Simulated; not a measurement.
## Geometry relaxation of WS$_{2}$ (part 1 of 2)

WS$_{2}$ (3 atoms in the cell), computed with DFT LDA+D3(BJ), scalar-relativistic, plane waves, PAW, PAW set soft_1, no spin polarisation.

The structure derives from a Materials Project entry. Figures and captions count atoms from 1; the log counts them from 0 in places.

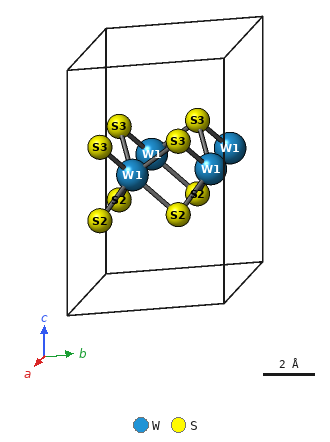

*The input geometry (ball-and-stick view of the 2 × 2 repeat of the cell, with the vacuum cut short, seen slightly off an axis; atoms are numbered from 1 in the order of the input).*

Near neighbours in the crystal (not all of them lie inside the picture): W has 6 S at 2.38 Å; S has 3 W at 2.38 Å.

## Input file
```yaml
crystal:
  lattice:
    - [3.2072, 0.0, 0.0]
    - [-1.6036, 2.777516675, 0.0]
    - [0.0, 0.0, 16.1802]
  atoms:
    - { symbol: W, position: [0.3333333333, 0.6666666667, 0.0] }
    - { symbol: S, position: [0.6666666667, 0.3333333333, 0.9075720049] }
    - { symbol: S, position: [0.6666666667, 0.3333333333, 0.0924279951] }
basis:
  ecutwfc: 420
kpoints:
  mp_grid: { grid: [12, 12, 2] }
hamiltonian:
  xc: lda
  pseudopotentials: { kind: paw, paw: { folder: soft_1 } }
  dispersion: d3bj
scf:
  occupations: { method: gaussian, width: 0.05 }
output:
  forces: true
  stress: true
  eigenvalues: true
  write_density: true
  write_potential: true
  elf: true
  volumetric_format: npy
relax:
  adjacent_minimum: "off"
  f_tol: 0.01
  max_steps: 30
```

Run on 1 thread of Arm Neoverse N1, 98 GiB of memory available, shared host.

Run as:
```bash
dft run input.yaml --threads 1 --pin off --max-ram 2048MiB --backend cpu --events-out ev --progress --plain --runs-dir out
```

## The program's output
```
Warning: [file] the record states the generating functional pbe (its physics header spells it `PBE`), which answers neither for hamiltonian.xc's functional nor for the lda family's — results may be inconsistent (PPs are generated against a specific XC)
Warning: [file] the record states the generating functional pbe (its physics header spells it `PBE`), which answers neither for hamiltonian.xc's functional nor for the lda family's — results may be inconsistent (PPs are generated against a specific XC)
Warning: the engine holds no damping parameters fitted to this dispersion correction and functional, so the run takes those fitted to pbe (hamiltonian.dispersion, under Limitations)
Warning: output.stress: scf.convergence.dr2_threshold = 1e-7 eV (the SCF's general default) is looser than the 3e-10 eV advised for a printed stress (1e-10 eV for each atom of the cell: 3). What an SCF threshold leaves in a stress goes as its square root, and in the free energy as the threshold itself, and one threshold admits the most on a small cell: of the crystals measured, under no hybrid functional and no lock of the moments, on runs that ended without the residual-converged pass, on stresses that held no estimate of that error, the worst erred by over 100 MPa in a component at 1e-7 eV an atom and by under 5 at 1e-10. Every solve of this run answers to scf.convergence.dr2_threshold, and the tensor of one is reported: a single SCF on the reported geometry and on this run's grids (its basis.xc_grid and basis.ecutrho_ratio typed), with scf.convergence.dr2_threshold at 3e-10 eV or tighter, prints it and tightens no other solve. Else set scf.convergence.dr2_threshold to 3e-10 eV or tighter. The threshold is an SCF's pass mark: one that does not reach it within its budget of iterations ends unconverged, or closes short of it on a stop that the run arms, and scf.convergence.dr2_threshold's page says what that costs each kind of run
Engine: dft, aarch64-unknown-linux-gnu
Pseudopotentials: kind: paw
Pseudopotential: W, paw, valence charge 14, recommended cutoff 420 eV (normal), [file]
Pseudopotential: S, paw, valence charge 6, recommended cutoff 420 eV (normal), [file]
Functional definition: SPW92
  exchange = slater_x
  correlation = pw_c
Crystal: 3 atoms, lattice volume = 144.134 Å³
Basis set: ecut = 420 eV, 2887 PW (Γ)
Bands: 17, of which v1, the nominal top of the filled ones, is band 13 counted from 1 (12 counted from 0)
Symmetry: 12 space group operations
Space group: P-6m2 (ITA 187), of the structure as read, at distance tolerance 5.2e-5 Å
k-points: 38 of 288 (time reversal used)
Non-local potential: W, projectors of the file, l = 0: 3, l = 1: 2, l = 2: 2, l = 3: 1
Non-local potential: S, projectors of the file, l = 0: 2, l = 1: 2, l = 2: 1
PAW form: soft (Blöchl's): semilocal exchange-correlation on the pseudo side does not see the compensation charge
PAW frozen core: W, regenerated for the run's functional, and the local potential with it (the file was generated under x = pbe(κ = 0.804, μ = 0.2195149727645171), c = pbe(β = 0.06672455060314922))
PAW frozen core: S, regenerated for the run's functional, and the local potential with it (the file was generated under x = pbe(κ = 0.804, μ = 0.2195149727645171), c = pbe(β = 0.06672455060314922))
PAW one-centre angular grid: W, 590 points (default); XC on 64 Gauss nodes
PAW one-centre angular grid: S, 110 points (default); XC on 64 Gauss nodes
Initial density: superposition of atomic densities (neutral atoms: chi_scale 0, normalization atom)
Initial wavefunctions: pseudopotential atomic-orbital guess
Functional: x = slater, c = lda
SCF iter   1: F=—  HF=-11873.703503 eV  |F-HF|=—  |Δ(HF+E_count)|=         —  Δρ=2.81e-2  dr2=1.28e0  ethr=3.10e-3  ⟨swp⟩=10.4  Hψ=5043  notcnv=0
preconditioner: auto → none  [insulator: Δε(μ)=0.975 eV  Ē_g=9.113 eV  σ=0.050 eV  W_gap=1.00  n_scr=10 (ndim 8)  ℏωp=13.1 eV  f_vac=0.590  D(μ)=0.00/eV (n_scr^D=0)  ε∞_Penn≈3.1]
SCF iter   2: F=—  HF=-11873.287500 eV  |F-HF|=—  |Δ(HF+E_count)|=   4.16e-1  Δρ=1.14e-2  dr2=1.42e-1  ethr=3.10e-3  ⟨swp⟩=3.7  Hψ=1746  notcnv=0
SCF iter   3: F=—  HF=-11873.273306 eV  |F-HF|=—  |Δ(HF+E_count)|=   1.42e-2  Δρ=7.05e-3  dr2=1.38e-1  ethr=5.47e-4  ⟨swp⟩=3.0  Hψ=1267  notcnv=0
SCF iter   4: F=—  HF=-11873.256185 eV  |F-HF|=—  |Δ(HF+E_count)|=   1.71e-2  Δρ=3.97e-3  dr2=4.45e-2  ethr=5.30e-4  ⟨swp⟩=3.3  Hψ=1369  notcnv=0
SCF iter   5: F=—  HF=-11873.248703 eV  |F-HF|=—  |Δ(HF+E_count)|=   7.48e-3  Δρ=1.54e-3  dr2=6.11e-3  ethr=1.71e-4  ⟨swp⟩=1.6  Hψ=773  notcnv=0
SCF iter   6: F=—  HF=-11873.247619 eV  |F-HF|=—  |Δ(HF+E_count)|=   1.08e-3  Δρ=2.41e-4  dr2=7.61e-5  ethr=2.35e-5  ⟨swp⟩=2.2  Hψ=959  notcnv=0
SCF iter   7: F=—  HF=-11873.247564 eV  |F-HF|=—  |Δ(HF+E_count)|=   5.55e-5  Δρ=3.93e-5  dr2=1.50e-6  ethr=9.62e-9  ⟨swp⟩=15.7  Hψ=7484  notcnv=0
SCF iter   8: F=-11873.247563 eV  HF=-11873.247563 eV  |F-HF|=6.72e-8  |Δ(HF+E_count)|=   2.97e-7  Δρ=8.04e-6  dr2=8.71e-8  ethr=5.77e-9  ⟨swp⟩=9.9  Hψ=5340  notcnv=0
SCF 1 converged in 8 iterations: F = -11873.247563 eV  dr2 = 8.71e-8
  greatest PAW one-centre occupation: 0.999 electrons in one spin orbital (limit 2), on the W atom at site 0 (counted from 0), in its partial waves of l = 0
relax step   1: F+E_penalty+E_count = -11873.24756318 eV  Δ(F+E_penalty+E_count) = +0.000e0 eV  max|allowed force component| = 6.726e-1 eV/Å  Δτ_max = 0.0000 Å  (8 SCF iters, dr2 threshold 2.50e-6 eV, accepted)
Initial density: handed on by an earlier stage of this run
Initial wavefunctions: those handed on with the density
iter 1 solved again at ethr=4.88e-5 eV; its pass at ethr=3.10e-3 eV (dr2=1.27e-2 eV) is discarded
SCF iter   1: F=—  HF=-11873.265861 eV  |F-HF|=—  |Δ(HF+E_count)|=         —  Δρ=2.53e-3  dr2=1.21e-2  ethr=4.88e-5  ⟨swp⟩=2.0  Hψ=3251  notcnv=0
preconditioner: auto → none  [insulator: Δε(μ)=1.524 eV  Ē_g=8.658 eV  σ=0.050 eV  W_gap=1.00  n_scr=10 (ndim 8)  ℏωp=13.1 eV  f_vac=0.593  D(μ)=0.00/eV (n_scr^D=0)  ε∞_Penn≈3.3]
SCF iter   2: F=—  HF=-11873.266883 eV  |F-HF|=—  |Δ(HF+E_count)|=   1.02e-3  Δρ=2.17e-3  dr2=2.38e-2  ethr=4.64e-5  ⟨swp⟩=3.6  Hψ=1464  notcnv=0
SCF iter   3: F=—  HF=-11873.263092 eV  |F-HF|=—  |Δ(HF+E_count)|=   3.79e-3  Δρ=8.82e-4  dr2=8.16e-4  ethr=4.64e-5  ⟨swp⟩=2.0  Hψ=1032  notcnv=0
SCF iter   4: F=—  HF=-11873.262900 eV  |F-HF|=—  |Δ(HF+E_count)|=   1.91e-4  Δρ=2.40e-4  dr2=3.31e-5  ethr=3.14e-6  ⟨swp⟩=2.0  Hψ=929  notcnv=0
SCF iter   5: F=-11873.262898 eV  HF=-11873.262899 eV  |F-HF|=2.18e-7  |Δ(HF+E_count)|=   1.69e-6  Δρ=3.54e-5  dr2=7.94e-7  ethr=1.09e-7  ⟨swp⟩=16.4  Hψ=6874  notcnv=0
SCF 2 converged in 5 iterations: F = -11873.262898 eV  dr2 = 7.94e-7
relax step   2: F+E_penalty+E_count = -11873.26289831 eV  Δ(F+E_penalty+E_count) = -1.534e-2 eV  max|allowed force component| = 3.268e-1 eV/Å  Δτ_max = 0.0471 Å  (5 SCF iters, dr2 threshold 2.83e-5 eV, accepted)
SCF iter   1: F=—  HF=-11873.268575 eV  |F-HF|=—  |Δ(HF+E_count)|=         —  Δρ=8.53e-4  dr2=1.41e-3  ethr=5.51e-5  ⟨swp⟩=3.7  Hψ=2063  notcnv=0
preconditioner: auto → none  [insulator: Δε(μ)=1.383 eV  Ē_g=8.697 eV  σ=0.050 eV  W_gap=1.00  n_scr=10 (ndim 8)  ℏωp=13.1 eV  f_vac=0.596  D(μ)=0.00/eV (n_scr^D=0)  ε∞_Penn≈3.3]
SCF iter   2: F=—  HF=-11873.268615 eV  |F-HF|=—  |Δ(HF+E_count)|=   3.96e-5  Δρ=7.19e-4  dr2=2.56e-3  ethr=5.41e-6  ⟨swp⟩=2.9  Hψ=1498  notcnv=0
SCF iter   3: F=—  HF=-11873.268238 eV  |F-HF|=—  |Δ(HF+E_count)|=   3.77e-4  Δρ=3.38e-4  dr2=3.62e-4  ethr=5.41e-6  ⟨swp⟩=2.0  Hψ=908  notcnv=0
SCF iter   4: F=—  HF=-11873.268180 eV  |F-HF|=—  |Δ(HF+E_count)|=   5.81e-5  Δρ=1.02e-4  dr2=1.87e-5  ethr=1.39e-6  ⟨swp⟩=2.6  Hψ=901  notcnv=0
SCF iter   5: F=-11873.268176 eV  HF=-11873.268176 eV  |F-HF|=4.36e-7  |Δ(HF+E_count)|=   3.30e-6  Δρ=1.99e-5  dr2=6.28e-7  ethr=2.57e-8  ⟨swp⟩=16.2  Hψ=6661  notcnv=0
SCF 3 converged in 5 iterations: F = -11873.268176 eV  dr2 = 6.28e-7
relax step   3: F+E_penalty+E_count = -11873.26817587 eV  Δ(F+E_penalty+E_count) = -5.278e-3 eV  max|allowed force component| = 3.619e-3 eV/Å  Δτ_max = 0.0162 Å  (5 SCF iters, dr2 threshold 6.68e-6 eV, accepted)
iter 1 solved again at ethr=2.42e-9 eV; its pass at ethr=3.10e-3 eV (dr2=6.29e-7 eV) is discarded
SCF iter   1: F=—  HF=-11873.268176 eV  |F-HF|=—  |Δ(HF+E_count)|=         —  Δρ=1.99e-5  dr2=6.28e-7  ethr=2.42e-9  ⟨swp⟩=1.0  Hψ=2204  notcnv=0
preconditioner: auto → none  [insulator: Δε(μ)=1.388 eV  Ē_g=8.703 eV  σ=0.050 eV  W_gap=1.00  n_scr=10 (ndim 8)  ℏωp=13.1 eV  f_vac=0.596  D(μ)=0.00/eV (n_scr^D=0)  ε∞_Penn≈3.3]
SCF iter   2: F=—  HF=-11873.268176 eV  |F-HF|=—  |Δ(HF+E_count)|=   1.65e-7  Δρ=1.77e-5  dr2=1.51e-6  ethr=2.42e-9  ⟨swp⟩=2.4  Hψ=1041  notcnv=0  recentre
iter 3 did not close the SCF: its close was put off until two iterations running show no level that it waits for move by more than its bar (scf_convergence_deferred on its scf_iter line)
SCF iter   3: F=-11873.268176 eV  HF=-11873.268176 eV  |F-HF|=2.17e-8  |Δ(HF+E_count)|=   2.45e-7  Δρ=9.04e-6  dr2=6.08e-8  ethr=3.85e-10  ⟨swp⟩=9.9  Hψ=5271  notcnv=0
SCF iter   4: F=-11873.268176 eV  HF=-11873.268176 eV  |F-HF|=9.46e-11  |Δ(HF+E_count)|=   3.45e-9  Δρ=8.24e-7  dr2=4.44e-10  ethr=2.34e-10  ⟨swp⟩=8.9  Hψ=4503  notcnv=0
SCF 4 converged in 4 iterations: F = -11873.268176 eV  dr2 = 4.44e-10
relax step   4: F+E_penalty+E_count = -11873.26817622 eV  Δ(F+E_penalty+E_count) = -3.531e-7 eV  max|allowed force component| = 3.824e-3 eV/Å  Δτ_max = 0.0000 Å  (4 SCF iters, accepted)
```

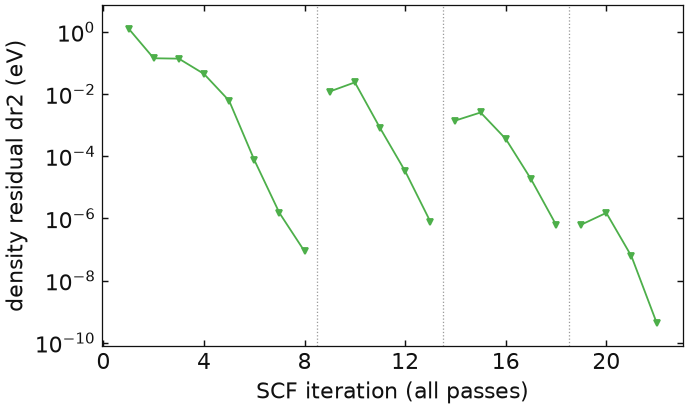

*Convergence of the self-consistent field: density residual dr2 against the SCF iteration. The dotted lines part the SCF passes of the relaxation: geometry steps, rejected trials and re-solves on a re-selected basis.*

The passes take 8, 5, 5 and 4 iterations.

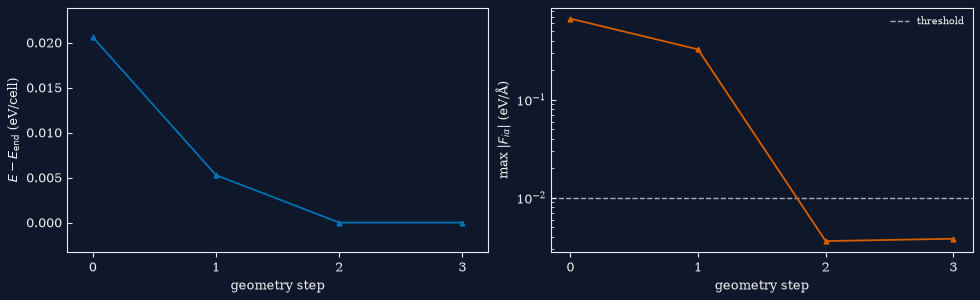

*Progress of the relaxation, step by step (the first geometry is step 0 here and step 1 in the log).*

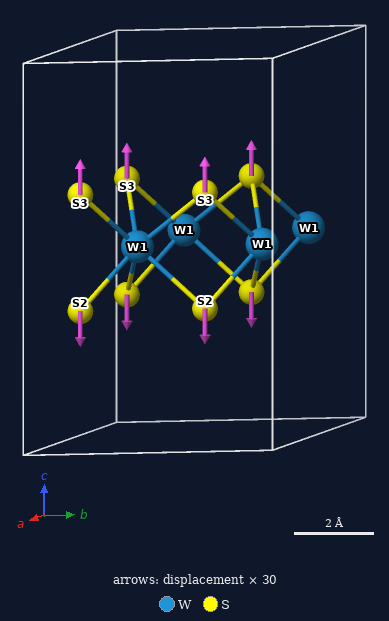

*The starting structure with the displacements as pink arrows, magnified 30 times (ball-and-stick view of the 2 × 2 repeat of the cell, with the vacuum cut short, seen slightly off an axis).*

After 3 geometry steps the energy has fallen by 20.6 meV per cell of the calculation. The largest force component goes from 0.67 to 0.0038 eV/Å. The largest moves, 0.031 Å, are those of S2 and S3. W stays in place. The cell stays as it was. Among the contacts that change: W1–S2 2.380 → 2.400 Å. The space group stays P-6m2 (No. 187). (Atoms are counted from 1 in the order of the input.)

Cost: the LDA+D3(BJ) relaxation behind this (3 atoms in its input) needed 67 s of wall time on one thread of Arm Neoverse N1. The machine was shared with other jobs. The program was a development build.
